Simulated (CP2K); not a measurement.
# r2SCAN/TZV2P-MOLOPT-SCAN-GTH (core potential) run of H2S (hydrogen sulfide)

Aim: the vertical singlet–triplet gap of H2S (hydrogen sulfide) at r2SCAN/TZV2P-MOLOPT-SCAN-GTH (core potential), from 2 runs. 

The calculation is run with CP2K 2026.2.

1 further run of the same task is left out (set aside as unsound or not needed).

**The experiment to reproduce.**

From NIST CCCBDB, for the gas: dipole moment 0.97 D.

How close the calculation comes is told below.

## (1) The system as given

The species is H2S (3 atoms), meant as a singlet with charge 0. SMILES: `S`. The shape is that of a PBE0-D4/def2-TZVP optimisation.

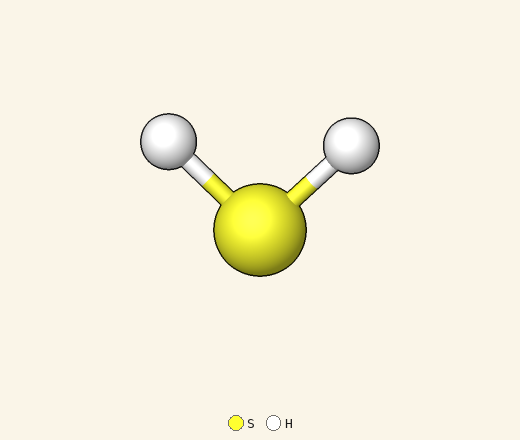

Viewed from a chosen angle; sulfur yellow, hydrogen white.

## (2) The energy at r2SCAN/TZV2P-MOLOPT-SCAN-GTH (core potential)

job.inp

```
&GLOBAL
    PROJECT job
    RUN_TYPE ENERGY
    PRINT_LEVEL MEDIUM
&END GLOBAL
&FORCE_EVAL
    METHOD QS
    &DFT
        BASIS_SET_FILE_NAME BASIS_MOLOPT_UZH
        POTENTIAL_FILE_NAME POTENTIAL_UZH
        &QS
            METHOD GPW
            EPS_DEFAULT 1.0E-10
        &END QS
        &MGRID
            CUTOFF 550
            REL_CUTOFF 50
            NGRIDS 4
        &END MGRID
        &POISSON
            PERIODIC NONE
            POISSON_SOLVER MULTIPOLE
        &END POISSON
        &SCF
            SCF_GUESS ATOMIC
            EPS_SCF 1.0E-06
            MAX_SCF 40
            &OT
                MINIMIZER DIIS
                PRECONDITIONER FULL_ALL
            &END OT
            &OUTER_SCF
                EPS_SCF 1.0E-06
                MAX_SCF 8
            &END OUTER_SCF
        &END SCF
        &XC
            &XC_FUNCTIONAL
                &MGGA_X_R2SCAN
                &END MGGA_X_R2SCAN
                &MGGA_C_R2SCAN
                &END MGGA_C_R2SCAN
            &END XC_FUNCTIONAL
        &END XC
        &PRINT
            &MOMENTS
                PERIODIC F
                REFERENCE COM
                MAX_MOMENT 1
            &END MOMENTS
            &MO_CUBES
                NLUMO 1
                NHOMO -1
                WRITE_CUBE F
            &END MO_CUBES
            &HIRSHFELD OFF
            &END HIRSHFELD
        &END PRINT
    &END DFT
    &SUBSYS
        &CELL
            ABC 8.1 8.7 7.7
            PERIODIC NONE
        &END CELL
        &COORD
            S      0.495500    -0.280600     0.243900
            H      0.097900     0.997700     0.162400
            H     -0.593400    -0.717100    -0.406300
        &END COORD
        &TOPOLOGY
            &CENTER_COORDINATES
            &END CENTER_COORDINATES
        &END TOPOLOGY
        &KIND S
            BASIS_SET TZV2P-MOLOPT-SCAN-GTH-q6
            POTENTIAL GTH-SCAN-q6
        &END KIND
        &KIND H
            BASIS_SET TZV2P-MOLOPT-SCAN-GTH-q1
            POTENTIAL GTH-SCAN-q1
        &END KIND
    &END SUBSYS
&END FORCE_EVAL
```

Run with:

```sh
OMP_NUM_THREADS=1 cp2k.psmp job.inp > job.out
```

The program printed:

```text
CP2K| version string:                                       CP2K version 2026.2
[...]
 GLOBAL| Method name                                                        CP2K
[...]
 GLOBAL| Run type                                                         ENERGY
[...]
 DFT| Spin restricted Kohn-Sham (RKS) calculation                            RKS
 DFT| Multiplicity                                                             1
[...]
 DFT| Charge                                                                   0
[...]
 FUNCTIONAL| MGGA_X_R2SCAN:
[...]
 FUNCTIONAL| MGGA_C_R2SCAN:
[...]
 QS| Method:                                                                 GPW
[...]
 QS| Density cutoff [a.u.]:                                                275.0
[...]
 QS| Relative density cutoff [a.u.]:                                        25.0
[...]
                             - Atoms:                                          3
[...]
                             - Spherical basis functions:                     57
[...]
 Number of electrons:                                                          8
[...]
     1 OT DIIS     0.15E+00    1.1     0.20613864       -10.3429679986 -1.03E+01
[...]
    21 OT DIIS     0.15E+00    1.2     0.00000071       -11.3997036935 -1.54E-11
  *** SCF run converged in    21 steps ***
[...]
  Overlap energy of the core charge distribution:               0.00000015270420
  Self energy of the core charge distribution:                -27.44841625504204
  Core Hamiltonian energy:                                      6.37089747654495
  Hartree energy:                                              12.61600129528539
  Exchange-correlation energy:                                 -2.93818636300132
  Total energy:                                               -11.39970369350882
[...]
                     Mulliken Population Analysis
 #  Atom  Element  Kind  Atomic population                           Net charge
       1     S        1          6.124250                             -0.124250
       2     H        2          0.938278                              0.061722
       3     H        2          0.937473                              0.062527
 # Total charge                              8.000000                 -0.000000
[...]
  Dipole moment [Debye]
    X= -0.8329594E+00 Y=  0.4688356E+00 Z= -0.4122246E+00  Total=      1.0409406
[...]
 HOMO - LUMO gap [eV] :    6.531788
 ENERGY| Total FORCE_EVAL ( QS ) energy [hartree]            -11.399703693508823
[...]
```

It took 28 s on 1 thread of Intel Xeon 6975P-C (Granite Rapids), shared host; peak memory 0.85 GiB.

## (3) The triplet at the same level

molecule.inp

```
&GLOBAL
    PROJECT_NAME molecule
    RUN_TYPE ENERGY
    PRINT_LEVEL MEDIUM
&END GLOBAL

&FORCE_EVAL
    METHOD Quickstep
    &DFT
        BASIS_SET_FILE_NAME BASIS_MOLOPT_UZH
        POTENTIAL_FILE_NAME POTENTIAL_UZH
        MULTIPLICITY 3
        UNRESTRICTED_KOHN_SHAM T
        &QS
            METHOD GPW
            EPS_DEFAULT 1.0E-10
        &END QS
        &MGRID
            CUTOFF 550
            REL_CUTOFF 50
            NGRIDS 4
        &END MGRID
        ! isolated system
        &POISSON
            PERIODIC NONE
            POISSON_SOLVER MULTIPOLE
        &END POISSON
        &SCF
            SCF_GUESS ATOMIC
            EPS_SCF 1.0E-06
            MAX_SCF 40
            &OT
                MINIMIZER DIIS
                PRECONDITIONER FULL_ALL
            &END OT
            &OUTER_SCF
                EPS_SCF 1.0E-06
                MAX_SCF 5
            &END OUTER_SCF
        &END SCF
        ! exchange and correlation
        &XC
            &XC_FUNCTIONAL
                &MGGA_X_R2SCAN
                &END MGGA_X_R2SCAN
                &MGGA_C_R2SCAN
                &END MGGA_C_R2SCAN
            &END XC_FUNCTIONAL
        &END XC
        &PRINT
            &MOMENTS
                PERIODIC F
                REFERENCE COM
                MAX_MOMENT 1
            &END MOMENTS
            &MO_CUBES
                NLUMO 1
                NHOMO -1
                WRITE_CUBE F
            &END MO_CUBES
            &HIRSHFELD OFF
            &END HIRSHFELD
        &END PRINT
    &END DFT
    &SUBSYS
        ! vacuum box
        &CELL
            ABC 8.1 8.7 7.7
            PERIODIC NONE
        &END CELL
        &COORD
            S      0.495500    -0.280600     0.243900
            H      0.097900     0.997700     0.162400
            H     -0.593400    -0.717100    -0.406300
        &END COORD
        &TOPOLOGY
            &CENTER_COORDINATES
            &END CENTER_COORDINATES
        &END TOPOLOGY
        &KIND S
            BASIS_SET TZV2P-MOLOPT-SCAN-GTH-q6
            POTENTIAL GTH-SCAN-q6
        &END KIND
        &KIND H
            BASIS_SET TZV2P-MOLOPT-SCAN-GTH-q1
            POTENTIAL GTH-SCAN-q1
        &END KIND
    &END SUBSYS
&END FORCE_EVAL
```

Run with:

```sh
OMP_NUM_THREADS=1 cp2k.psmp molecule.inp > molecule.out
```

The program printed:

```text
CP2K| version string:                                       CP2K version 2026.2
[...]
 GLOBAL| Method name                                                        CP2K
[...]
 GLOBAL| Run type                                                         ENERGY
[...]
 DFT| Spin unrestricted (spin-polarized) Kohn-Sham calculation               UKS
 DFT| Multiplicity                                                             3
[...]
 DFT| Charge                                                                   0
[...]
 FUNCTIONAL| MGGA_X_R2SCAN:
[...]
 FUNCTIONAL| MGGA_C_R2SCAN:
[...]
 QS| Method:                                                                 GPW
[...]
 QS| Density cutoff [a.u.]:                                                275.0
[...]
 QS| Relative density cutoff [a.u.]:                                        25.0
[...]
                             - Atoms:                                          3
[...]
                             - Spherical basis functions:                     57
[...]
 Number of electrons:                                                          5
[...]
     1 OT DIIS     0.15E+00    2.1     0.07564066       -10.7069536687 -1.07E+01
[...]
    25 OT DIIS     0.15E+00    2.3     0.00000058       -11.1955444413 -1.23E-09
  *** SCF run converged in    25 steps ***
[...]
  Overlap energy of the core charge distribution:               0.00000015270420
  Self energy of the core charge distribution:                -27.44841625504204
  Core Hamiltonian energy:                                      6.60656441467933
  Hartree energy:                                              12.61754371670647
  Exchange-correlation energy:                                 -2.97123647031781
  Total energy:                                               -11.19554444126985
[...]
                     Mulliken Population Analysis
 #  Atom  Element  Kind  Atomic population (alpha,beta) Net charge  Spin moment
       1     S        1         3.653565     2.187495     0.158940     1.466070
       2     H        2         0.672935     0.406355    -0.079290     0.266579
       3     H        2         0.673501     0.406150    -0.079650     0.267351
 # Total charge and spin        5.000000     3.000000    -0.000000     2.000000
[...]
  Dipole moment [Debye]
    X= -0.2186865E+00 Y=  0.1218952E+00 Z= -0.1085682E+00  Total=      0.2728906
[...]
 HOMO - LUMO gap [eV] :    3.546900
 ENERGY| Total FORCE_EVAL ( QS ) energy [hartree]            -11.195544441269849
[...]
```

It took 63 s on 1 thread of Intel Xeon 6975P-C (Granite Rapids), shared host; peak memory 1.1 GiB.

## (4) Results

Level: r2SCAN/TZV2P-MOLOPT-SCAN-GTH (core potential).

```
                                        quantity         value
                           singlet: total energy  -11.39970 Eh
                          singlet: dipole moment        1.04 D
                            singlet: HOMO energy      -6.42 eV
                            singlet: LUMO energy       0.11 eV
                          singlet: HOMO–LUMO gap       6.53 eV
                           triplet: total energy  -11.19554 Eh
                          triplet: dipole moment        0.27 D
     triplet: HOMO energy (highest over α and β)      -1.16 eV
                                   triplet: ⟨S²⟩         2.010
vertical energy of the triplet above the singlet      5.555 eV
```

What this shows: At this shape the triplet lies 5.56 eV (536 kJ/mol) above the singlet. At r2SCAN/TZV2P-MOLOPT-SCAN-GTH: Experiment gives 0.97 D for the dipole moment (NIST CCCBDB), so the computed value is 0.07 D (7 %) too high.
